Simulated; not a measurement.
# CoO: which moments are parallel?

CoO (space group R3m, No. 160). Collinear spins, PBEsol+U. Red arrows stand for moments up, blue ones for moments down; the arrows' direction in space is only a way to draw them. Other atoms are drawn small. Thin lines mark a cell that repeats in the calculation.

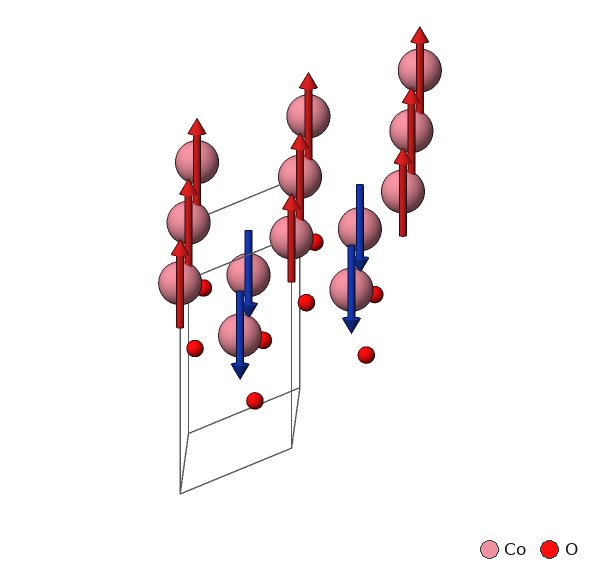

The Co atoms carry 2.32 μB each, as the program attributes them to the atoms. Counted once each, as many moments point up as down, so the order is antiferromagnetic; the picture shows some atoms more than once. Seen from any one Co atom, all six Co at 3.16 Å are antiparallel; all six Co at 3.20 Å are parallel; all six Co at 4.50 Å are antiparallel. One run doesn't tell whether another order has a lower energy.

The run (SCF, PBEsol+U, spin-polarised, CoO, 4 atoms, k-mesh 10×10×10, cutoff 420 eV) took 12 s on 4 threads of Arm Neoverse V1, shared host.
